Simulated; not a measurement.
# Counting the atoms in a cell of Pt

Pt in the cubic space group Fm3̄m, with a = 3.940 Å. Cell and atoms were relaxed with r²SCAN.

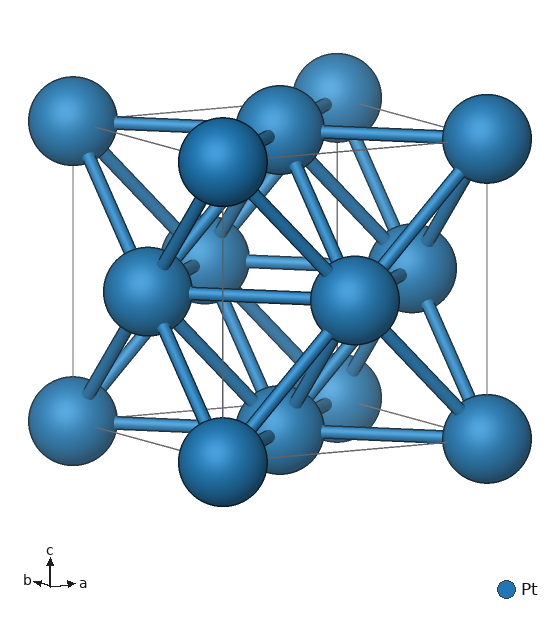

An atom on a face belongs half to this cell, one on an edge a quarter and one at a corner an eighth, since the neighbouring cells share it. That gives:

| element | place | drawn | share of each | atoms |
| --- | --- | --- | --- | --- |
| Pt | at a corner | 8 | 1/8 | 1 |
| Pt | on a face | 6 | 1/2 | 3 |

So the cell holds 4 Pt.

Its volume is 61.15 Å³ and the atoms in it weigh 780.34 u, so the density is 780.34 × 1.6605 / 61.15 = 21.19 g/cm³.

Run time: 15 s on 4 threads of Arm Neoverse V2, shared host (cell relaxation, r2SCAN, Pt, 1 atom, k-mesh 24×24×24, cutoff 500 eV).
